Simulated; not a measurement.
## C6H: single-point calculation (part 1 of 2)

C6H (slab, 14 atoms in the cell), computed with DFT PBE, scalar-relativistic, plane waves, PAW, PAW set soft_1, no spin polarisation.

The structure derives from a Materials Project entry. Figures and captions count atoms from 1; the log counts them from 0 in places.

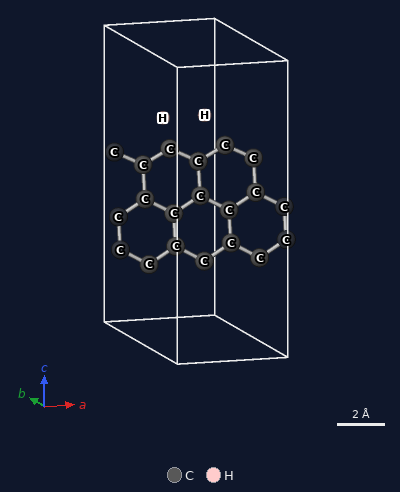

Fig. 1: The structure (ball-and-stick view of the cell of the calculation, with the vacuum cut short, seen slightly off an axis; neighbours outside the cell are drawn fainter). An atom can appear more than once, as a periodic image.

## Input
```yaml
crystal:
  lattice:
    - [4.9326910638, 0.0, 0.0]
    - [-1.233172766, 8.7858796651, 0.0]
    - [0.0, 0.0, 22.7907133841]
  atoms:
    - { symbol: C, position: [0.0197005045, 0.0788020181, 0.1755100831] }
    - { symbol: C, position: [0.5197005045, 0.0788020181, 0.1755100831] }
    - { symbol: C, position: [0.2746256306, 0.0985025226, 0.2058124647] }
    - { symbol: C, position: [0.7746256306, 0.0985025226, 0.2058124647] }
    - { symbol: C, position: [0.2844758829, 0.1379035317, 0.2664172279] }
    - { symbol: C, position: [0.7844758829, 0.1379035317, 0.2664172279] }
    - { symbol: C, position: [0.0392967069, 0.1571967486, 0.2959398808] }
    - { symbol: C, position: [0.5392967069, 0.1571967486, 0.2959398808] }
    - { symbol: C, position: [0.0496769807, 0.1987213712, 0.3592739175] }
    - { symbol: C, position: [0.5496769807, 0.1987213712, 0.3592739175] }
    - { symbol: C, position: [0.3040736564, 0.2163109051, 0.3857147091] }
    - { symbol: C, position: [0.8040736564, 0.2163109051, 0.3857147091] }
    - { symbol: H, position: [0.2394522693, 1.2075161382, 0.4475820134] }
    - { symbol: H, position: [0.6142983678, 1.2075161382, 0.4475820134] }
basis:
  ecutwfc: 420
kpoints:
  mp_grid: { grid: [6, 3, 1] }
hamiltonian:
  xc: pbe
  pseudopotentials: { kind: paw, paw: { folder: soft_1 } }
scf:
  occupations: { method: gaussian, width: 0.1 }
output:
  forces: true
  eigenvalues: true
  write_density: true
  write_potential: true
  elf: true
  volumetric_format: npy
efield:
  axis: 3
  dipole_correction: true
  ramp_width: 0.04
```

Hardware: 1 thread of Arm Neoverse V2, 24 GiB of memory available, shared host.

Command:
```bash
dft run input.yaml --threads 1 --pin off --max-ram 3072MiB --backend cpu --events-out ev --progress --plain --runs-dir out
```

## The program's output
```
Engine: dft, aarch64-unknown-linux-gnu
Pseudopotentials: kind: paw
Pseudopotential: C, paw, valence charge 4, recommended cutoff 420 eV (normal), [file]
Pseudopotential: H, paw, valence charge 1, recommended cutoff 420 eV (normal), [file]
Functional definition: PBE
  parameter kappa = 0.804
  parameter beta = 0.06672455060314922
  exchange = pbe_x(kappa = kappa, mu = beta*pi^2/3)
  correlation = pbe_c(beta = beta)
Crystal: 14 atoms, lattice volume = 987.705 Å³
Basis set: ecut = 420 eV, 19263 PW (Γ), exchange–correlation on 72×120×320 points (8 copies of the dense FFT grid, shifted against one another)
Bands: 39, of which v1, the nominal top of the filled ones, is band 25 counted from 1 (24 counted from 0)
Symmetry: 1 space group operations
Space group: P1 (ITA 1), of the structure as read, at distance tolerance 1.0e-4 Å
k-points: 10 of 18 (time reversal used)
Non-local potential: C, projectors of the file, l = 0: 2, l = 1: 2, l = 2: 1
Non-local potential: H, projectors of the file, l = 0: 2, l = 1: 1
PAW form: soft (Blöchl's): semilocal exchange-correlation on the pseudo side does not see the compensation charge
PAW one-centre angular grid: C, 110 points (default); XC on 64 Gauss nodes
PAW one-centre angular grid: H, 110 points (default); XC on 64 Gauss nodes
Initial wavefunctions: pseudopotential atomic-orbital guess
Functional: x = pbe(κ = 0.804, μ = 0.2195149727645171), c = pbe(β = 0.06672455060314922)
SCF iter   1: F=—  HF=-3038.912850 eV  |F-HF|=—  |Δ(HF+E_count)|=         —  Δρ=4.32e-2  dr2=2.09e1  ethr=3.10e-3  p=0.000 e·Å  D=4.02e-7 V/Å  ΔV_dip=-0.00 eV  dr2_dipole=9.63e-1  V_vac-E_F(+/−)=8.65/8.65 eV  ⟨swp⟩=8.4  Hψ=2198  notcnv=0  defer=38
efield: sawtooth ramp at fractional position 0.7915 (placed from the atoms, in the widest stretch of the axis that holds none; the zero of the levels goes with the place), width 0.0400; the density the first Hamiltonian is built on has a dipole p = 0.000 e·Å; the dipole correction subtracts the counter field D = 4.02e-7 V/Å, which shifts the + side's vacuum level by -0.00 eV against the − side's; the planar-averaged density in the ramp window peaks in size at 7.3e-7 e/Å³
preconditioner: auto → LDOS  [metal: Δε(μ)=0.017 eV  Ē_g=13.277 eV  σ=0.100 eV  W_gap=0.09  n_scr=86 (ndim 8)  ℏωp=8.0 eV  f_vac=0.779  D(μ)=10.84/eV (n_scr^D=40)  β→1.0]
SCF iter   2: F=—  HF=-3033.691480 eV  |F-HF|=—  |Δ(HF+E_count)|=    5.22e0  Δρ=2.31e-2  dr2=1.14e1  ethr=3.10e-3  p=1.363 e·Å  D=2.50e-1 V/Å  ΔV_dip=-5.69 eV  dr2_dipole=2.86e0  V_vac-E_F(+/−)=1.67/7.37 eV  ⟨swp⟩=7.8  Hψ=1455  notcnv=0  defer=70
SCF iter   3: F=—  HF=-3031.645579 eV  |F-HF|=—  |Δ(HF+E_count)|=    2.05e0  Δρ=8.09e-3  dr2=1.40e0  ethr=3.10e-3  p=0.658 e·Å  D=1.21e-1 V/Å  ΔV_dip=-2.75 eV  dr2_dipole=2.82e-2  V_vac-E_F(+/−)=4.46/7.20 eV  ⟨swp⟩=4.7  Hψ=875  notcnv=0  defer=72
SCF iter   4: F=—  HF=-3031.598362 eV  |F-HF|=—  |Δ(HF+E_count)|=   4.72e-2  Δρ=6.90e-3  dr2=1.63e0  ethr=2.79e-3  p=0.573 e·Å  D=1.05e-1 V/Å  ΔV_dip=-2.39 eV  dr2_dipole=2.89e-1  V_vac-E_F(+/−)=4.50/6.90 eV  ⟨swp⟩=1.6  Hψ=500  notcnv=0  defer=72
SCF iter   5: F=—  HF=-3031.550031 eV  |F-HF|=—  |Δ(HF+E_count)|=   4.83e-2  Δρ=4.50e-3  dr2=4.65e-1  ethr=2.79e-3  p=0.500 e·Å  D=9.16e-2 V/Å  ΔV_dip=-2.09 eV  dr2_dipole=7.70e-3  V_vac-E_F(+/−)=4.45/6.53 eV  ⟨swp⟩=1.3  Hψ=327  notcnv=0  defer=72
SCF iter   6: F=—  HF=-3031.511130 eV  |F-HF|=—  |Δ(HF+E_count)|=   3.89e-2  Δρ=3.38e-3  dr2=2.02e-1  ethr=9.30e-4  p=0.421 e·Å  D=7.72e-2 V/Å  ΔV_dip=-1.76 eV  dr2_dipole=3.51e-3  V_vac-E_F(+/−)=4.49/6.25 eV  ⟨swp⟩=2.3  Hψ=391  notcnv=0  defer=72
SCF iter   7: F=—  HF=-3031.491728 eV  |F-HF|=—  |Δ(HF+E_count)|=   1.94e-2  Δρ=2.78e-3  dr2=2.29e-1  ethr=4.03e-4  p=0.358 e·Å  D=6.56e-2 V/Å  ΔV_dip=-1.49 eV  dr2_dipole=3.13e-2  V_vac-E_F(+/−)=4.51/6.00 eV  ⟨swp⟩=3.5  Hψ=675  notcnv=0  defer=72
SCF iter   8: F=—  HF=-3031.485899 eV  |F-HF|=—  |Δ(HF+E_count)|=   5.83e-3  Δρ=1.65e-3  dr2=7.33e-2  ethr=4.03e-4  p=0.355 e·Å  D=6.50e-2 V/Å  ΔV_dip=-1.48 eV  dr2_dipole=8.45e-3  V_vac-E_F(+/−)=4.51/6.00 eV  ⟨swp⟩=1.3  Hψ=325  notcnv=0  defer=72
SCF iter   9: F=—  HF=-3031.483471 eV  |F-HF|=—  |Δ(HF+E_count)|=   2.43e-3  Δρ=7.64e-4  dr2=1.70e-2  ethr=1.47e-4  p=0.356 e·Å  D=6.53e-2 V/Å  ΔV_dip=-1.49 eV  dr2_dipole=1.82e-3  V_vac-E_F(+/−)=4.51/6.00 eV  ⟨swp⟩=1.5  Hψ=328  notcnv=0  defer=72
SCF iter  10: F=—  HF=-3031.483155 eV  |F-HF|=—  |Δ(HF+E_count)|=   3.15e-4  Δρ=3.14e-4  dr2=4.11e-3  ethr=3.40e-5  p=0.365 e·Å  D=6.68e-2 V/Å  ΔV_dip=-1.52 eV  dr2_dipole=5.95e-4  V_vac-E_F(+/−)=4.51/6.03 eV  ⟨swp⟩=1.2  Hψ=320  notcnv=0  defer=72
SCF iter  11: F=—  HF=-3031.483152 eV  |F-HF|=—  |Δ(HF+E_count)|=   3.24e-6  Δρ=1.20e-4  dr2=2.38e-4  ethr=8.23e-6  p=0.368 e·Å  D=6.74e-2 V/Å  ΔV_dip=-1.54 eV  dr2_dipole=9.48e-6  V_vac-E_F(+/−)=4.51/6.04 eV  ⟨swp⟩=1.3  Hψ=321  notcnv=0  defer=72
SCF iter  12: F=—  HF=-3031.483172 eV  |F-HF|=—  |Δ(HF+E_count)|=   1.95e-5  Δρ=9.23e-5  dr2=1.24e-4  ethr=4.75e-7  p=0.368 e·Å  D=6.75e-2 V/Å  ΔV_dip=-1.54 eV  dr2_dipole=2.76e-6  V_vac-E_F(+/−)=4.51/6.05 eV  ⟨swp⟩=3.1  Hψ=596  notcnv=0  defer=67
SCF iter  13: F=—  HF=-3031.483176 eV  |F-HF|=—  |Δ(HF+E_count)|=   4.02e-6  Δρ=6.77e-5  dr2=6.72e-5  ethr=2.49e-7  p=0.368 e·Å  D=6.74e-2 V/Å  ΔV_dip=-1.54 eV  dr2_dipole=1.37e-6  V_vac-E_F(+/−)=4.51/6.05 eV  ⟨swp⟩=1.0  Hψ=323  notcnv=0  defer=67
SCF iter  14: F=—  HF=-3031.483198 eV  |F-HF|=—  |Δ(HF+E_count)|=   2.21e-5  Δρ=3.65e-5  dr2=1.94e-5  ethr=1.34e-7  p=0.367 e·Å  D=6.73e-2 V/Å  ΔV_dip=-1.53 eV  dr2_dipole=6.31e-8  V_vac-E_F(+/−)=4.51/6.04 eV  ⟨swp⟩=1.3  Hψ=359  notcnv=0  defer=67
SCF iter  15: F=—  HF=-3031.483198 eV  |F-HF|=—  |Δ(HF+E_count)|=   4.69e-7  Δρ=2.08e-5  dr2=7.38e-6  ethr=3.88e-8  p=0.368 e·Å  D=6.73e-2 V/Å  ΔV_dip=-1.53 eV  dr2_dipole=6.30e-7  V_vac-E_F(+/−)=4.51/6.04 eV  ⟨swp⟩=2.5  Hψ=464  notcnv=0  defer=67
SCF iter  16: F=—  HF=-3031.483198 eV  |F-HF|=—  |Δ(HF+E_count)|=   7.08e-8  Δρ=1.14e-5  dr2=2.07e-6  ethr=1.48e-8  p=0.368 e·Å  D=6.73e-2 V/Å  ΔV_dip=-1.53 eV  dr2_dipole=1.01e-7  V_vac-E_F(+/−)=4.51/6.05 eV  ⟨swp⟩=1.1  Hψ=339  notcnv=0  defer=67
SCF iter  17: F=—  HF=-3031.483200 eV  |F-HF|=—  |Δ(HF+E_count)|=   1.86e-6  Δρ=4.12e-6  dr2=2.03e-7  ethr=4.14e-9  p=0.368 e·Å  D=6.74e-2 V/Å  ΔV_dip=-1.54 eV  dr2_dipole=1.80e-10  V_vac-E_F(+/−)=4.51/6.05 eV  ⟨swp⟩=2.7  Hψ=533  notcnv=0  defer=67
SCF iter  18: F=-3031.483201 eV  HF=-3031.483200 eV  |F-HF|=4.08e-7  |Δ(HF+E_count)|=   2.70e-7  Δρ=2.18e-6  dr2=6.95e-8  ethr=2.00e-10  p=0.368 e·Å  D=6.74e-2 V/Å  ΔV_dip=-1.54 eV  dr2_dipole=1.72e-9  V_vac-E_F(+/−)=4.51/6.05 eV  ⟨swp⟩=33.8  Hψ=4760  notcnv=0
SCF 1 converged in 18 iterations: F = -3031.483201 eV  dr2 = 6.95e-8
  greatest PAW one-centre occupation: 0.699 electrons in one spin orbital (limit 2), on the C atom at site 0 (counted from 0), in its partial waves of l = 0
```

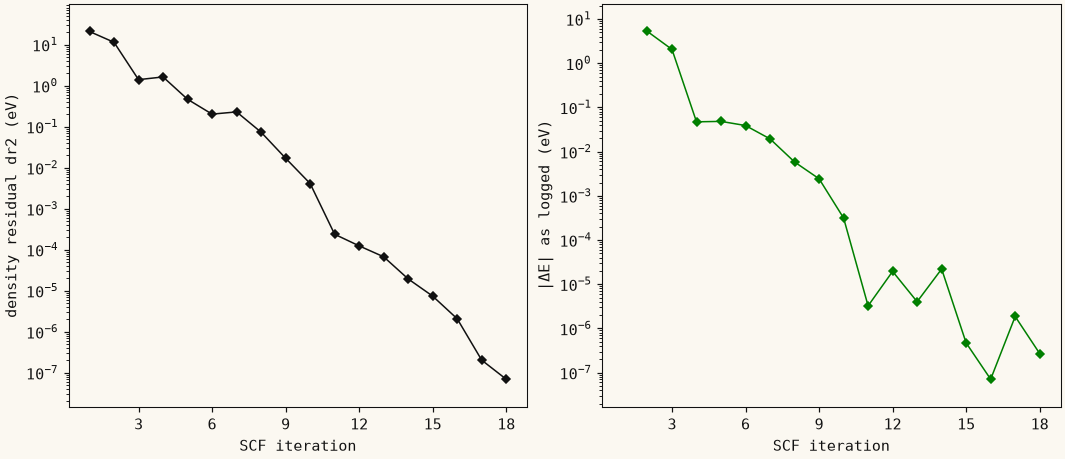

Fig. 2: Convergence of the self-consistent field: density residual dr2 and size of the energy change against the SCF iteration. The residual falls almost steadily, with no more than small rises.
